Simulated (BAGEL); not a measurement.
# C3H3NO (isoxazole) at B3LYP/def2-SVP (density fitting with cc-pvqz-jkfit)

What is the energy change on altering one bond length of C3H3NO (isoxazole) at B3LYP/def2-SVP (density fitting with cc-pvqz-jkfit)? 

Program for the calculation: BAGEL 1.2.2.

**What was measured.**

NIST CCCBDB quotes, for the gas: dipole moment 2.9 D.

How close the calculation comes is told below.

## 1. The system as given

C3H3NO: 8 atoms, total charge 0, spin state singlet. SMILES: `c1cnoc1`. The coordinates come from a PBE0-D4/def2-TZVP relaxation.

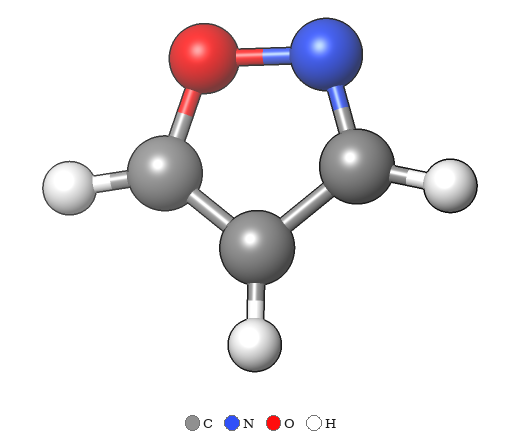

The structure, seen from a chosen angle (carbon grey, nitrogen blue, oxygen red, hydrogen white).

## 2. A single-point energy at B3LYP/def2-SVP (density fitting with cc-pvqz-jkfit)

Contents of calc.json:

```json
{ "bagel" : [

{
  "title" : "molecule",
  "basis" : "svp",
  "df_basis" : "cc-pvqz-jkfit",
  "angstrom" : true,
  "geometry" : [
    { "atom" : "C", "xyz" : [   -0.448560,    0.323920,    0.550530 ] },
    { "atom" : "C", "xyz" : [    0.930390,    0.004240,    0.565420 ] },
    { "atom" : "N", "xyz" : [    1.319760,   -0.531700,   -0.555820 ] },
    { "atom" : "O", "xyz" : [    0.201800,   -0.582400,   -1.350410 ] },
    { "atom" : "C", "xyz" : [   -0.833500,   -0.073710,   -0.683040 ] },
    { "atom" : "H", "xyz" : [   -1.046700,    0.771910,    1.325180 ] },
    { "atom" : "H", "xyz" : [    1.652480,    0.146850,    1.356160 ] },
    { "atom" : "H", "xyz" : [   -1.775670,   -0.059120,   -1.208020 ] }
  ]
},
{
  "title" : "ks",
  "xc_func" : "b3lyp"
},
{
  "title" : "print",
  "file" : "orbitals.molden",
  "orbitals" : true
}

]}
```

Launch:

```bash
BAGEL_NUM_THREADS=1 BAGEL calc.json > calc.out
```

Output:

```text
* using 1 threads per process

  ===============================================================
  ===============================================================

  *** Geometry ***

  { "atom" : "C", "xyz" : [     -0.847656,      0.612120,      1.040351 ] },
  { "atom" : "C", "xyz" : [      1.758182,      0.008012,      1.068489 ] },
  { "atom" : "N", "xyz" : [      2.493985,     -1.004767,     -1.050348 ] },
  { "atom" : "O", "xyz" : [      0.381347,     -1.100576,     -2.551905 ] },
  { "atom" : "C", "xyz" : [     -1.575087,     -0.139292,     -1.290759 ] },
  { "atom" : "H", "xyz" : [     -1.977976,      1.458698,      2.504227 ] },
  { "atom" : "H", "xyz" : [      3.122735,      0.277506,      2.562771 ] },
  { "atom" : "H", "xyz" : [     -3.355530,     -0.111721,     -2.282827 ] },

  Number of auxiliary basis functions:      683

  Since a DF basis is specified, we compute 2- and 3-index integrals:
    o Being stored without compression. Storage requirement is 0.039 GB

  Number of basis functions:       85
  Number of electrons      :       36

    * METHOD: MOLECULE                             0.50

  *** Kohn-Sham DFT ***

    * Removing 16055 points whose weight is below 1.00e-10
    * Grid points: 103193

  === Nuclear Repulsion ===
   163.2349378865

       - DIIS with orbital gradients will be used.

  === KS iteration (b3lyp / svp) ===
      0       -212.42033778          0.15493959           0.36
      1       -190.19617801          0.16742822           0.35
      2       -187.86284561          0.22306383           0.35
      3       -232.27555751          0.13763690           0.35
      4       -237.09631486          0.11191563           0.35
      5       -241.27693114          0.09487282           0.35
      6       -245.02982920          0.04218089           0.35
      7       -244.38759665          0.05658116           0.35
      8       -245.72875116          0.01621144           0.35
      9       -245.83295233          0.00644343           0.35
     10       -245.84827726          0.00221523           0.35
     11       -245.84990866          0.00115068           0.35
     12       -245.85054138          0.00020397           0.35
     13       -245.85055747          0.00010910           0.35
     14       -245.85056313          0.00000824           0.35
     15       -245.85056316          0.00000314           0.34
     16       -245.85056315          0.00000377           0.35
     17       -245.85056316          0.00000103           0.35
     18       -245.85056316          0.00000059           0.35
     19       -245.85056316          0.00000014           0.35
     20       -245.85056316          0.00000003           0.35
     21       -245.85056316          0.00000002           0.35
     22       -245.85056316          0.00000001           0.35
    * SCF iteration converged.

    * Permanent dipole moment:
           (    0.823579,    -0.442776,    -0.627107) a.u.

    * METHOD: KS                                   8.59

    * METHOD: PRINT                                0.02

  ===============================================================
```

It took 9.3 s on 1 thread of Arm Neoverse V1, shared host; peak memory 0.42 GiB.

## 3. The distorted shape at the same level

Contents of input.json:

```json
{ "bagel": [

{
  "title": "molecule",
  "basis": "svp",
  "df_basis": "cc-pvqz-jkfit",
  "angstrom": true,
  "geometry": [
    { "atom": "C", "xyz": [      -1.026220,       0.209834,      -0.082049 ] },
    { "atom": "C", "xyz": [       0.352730,      -0.109846,      -0.067159 ] },
    { "atom": "N", "xyz": [       0.742100,      -0.645786,      -1.188399 ] },
    { "atom": "O", "xyz": [      -0.375860,      -0.696486,      -1.982989 ] },
    { "atom": "C", "xyz": [      -1.411160,      -0.187796,      -1.315619 ] },
    { "atom": "H", "xyz": [      -1.624360,       0.657824,       0.692601 ] },
    { "atom": "H", "xyz": [       1.652480,       0.146850,       1.356160 ] },
    { "atom": "H", "xyz": [      -2.353330,      -0.173206,      -1.840599 ] }
  ]
},

{
  "title": "ks",
  "xc_func": "b3lyp"
},

{
  "title": "print",
  "file": "orbitals.molden",
  "orbitals": true
}

]}
```

Launch:

```bash
BAGEL_NUM_THREADS=1 BAGEL input.json > input.out
```

Output:

```text
* using 1 threads per process

  ===============================================================
  ===============================================================

  *** Geometry ***

  { "atom" : "C", "xyz" : [     -1.939275,      0.396529,     -0.155050 ] },
  { "atom" : "C", "xyz" : [      0.666563,     -0.207579,     -0.126912 ] },
  { "atom" : "N", "xyz" : [      1.402366,     -1.220359,     -2.245749 ] },
  { "atom" : "O", "xyz" : [     -0.710272,     -1.316168,     -3.747306 ] },
  { "atom" : "C", "xyz" : [     -2.666706,     -0.354883,     -2.486160 ] },
  { "atom" : "H", "xyz" : [     -3.069596,      1.243107,      1.308826 ] },
  { "atom" : "H", "xyz" : [      3.122735,      0.277506,      2.562771 ] },
  { "atom" : "H", "xyz" : [     -4.447149,     -0.327312,     -3.478228 ] },

  Number of auxiliary basis functions:      683

  Since a DF basis is specified, we compute 2- and 3-index integrals:
    o Being stored without compression. Storage requirement is 0.039 GB

  Number of basis functions:       85
  Number of electrons      :       36

    * METHOD: MOLECULE                             0.49

  *** Kohn-Sham DFT ***

    * Removing 15266 points whose weight is below 1.00e-10
    * Grid points: 103982

  === Nuclear Repulsion ===
   160.5358455622

       - DIIS with orbital gradients will be used.

  === KS iteration (b3lyp / svp) ===
      0       -213.33254060          0.16157611           0.36
      1       -187.22812684          0.17806819           0.34
      2       -189.46843346          0.25623740           0.34
      3       -225.84452713          0.14412076           0.34
      4       -238.45926687          0.09733583           0.34
      5       -241.54781749          0.07745247           0.34
      6       -244.96769095          0.03655519           0.34
      7       -244.42465600          0.04465023           0.34
      8       -245.63803200          0.01239269           0.34
      9       -245.69581097          0.00620167           0.34
     10       -245.71380965          0.00181639           0.34
     11       -245.71537604          0.00125324           0.34
     12       -245.71618140          0.00028542           0.34
     13       -245.71621936          0.00006192           0.34
     14       -245.71622103          0.00004084           0.34
     15       -245.71622172          0.00001359           0.34
     16       -245.71622179          0.00000712           0.34
     17       -245.71622182          0.00000162           0.34
     18       -245.71622182          0.00000129           0.34
     19       -245.71622182          0.00000048           0.34
     20       -245.71622182          0.00000011           0.34
     21       -245.71622182          0.00000011           0.34
     22       -245.71622182          0.00000002           0.34
     23       -245.71622182          0.00000002           0.34
     24       -245.71622182          0.00000000           0.34
    * SCF iteration converged.

    * Permanent dipole moment:
           (    0.951859,    -0.419005,    -0.490596) a.u.

    * METHOD: KS                                   9.07

    * METHOD: PRINT                                0.02

  ===============================================================
```

Wall time 9.9 s (1 thread of Arm Neoverse V1, shared host); peak memory 0.42 GiB.

## 4. Results

At B3LYP/def2-SVP (density fitting with cc-pvqz-jkfit):

| quantity | value |
| --- | --- |
| first shape: total energy | -245.85056 Eh |
| first shape: dipole moment | 2.86 D |
| first shape: HOMO energy | -7.57 eV |
| first shape: LUMO energy | -0.55 eV |
| first shape: HOMO–LUMO gap | 7.02 eV |
| distorted shape: total energy | -245.71622 Eh |
| distorted shape: dipole moment | 2.92 D |
| distorted shape: HOMO energy | -7.77 eV |
| distorted shape: LUMO energy | -2.83 eV |
| distorted shape: HOMO–LUMO gap | 4.94 eV |
| energy change with the C2–H7 bond stretched from 1.080 to 1.944 Å | 3.656 eV |

In words: With the C2–H7 bond stretched from 1.080 to 1.944 Å the energy rises by 3.66 eV (353 kJ/mol). The first shape isn't relaxed at this level, so the change isn't measured from a minimum. A restricted reference can't describe the breaking bond well at this length. The measured dipole moment is 2.90 D (NIST CCCBDB); the computed value is 0.04 D (1.3 %) too low.
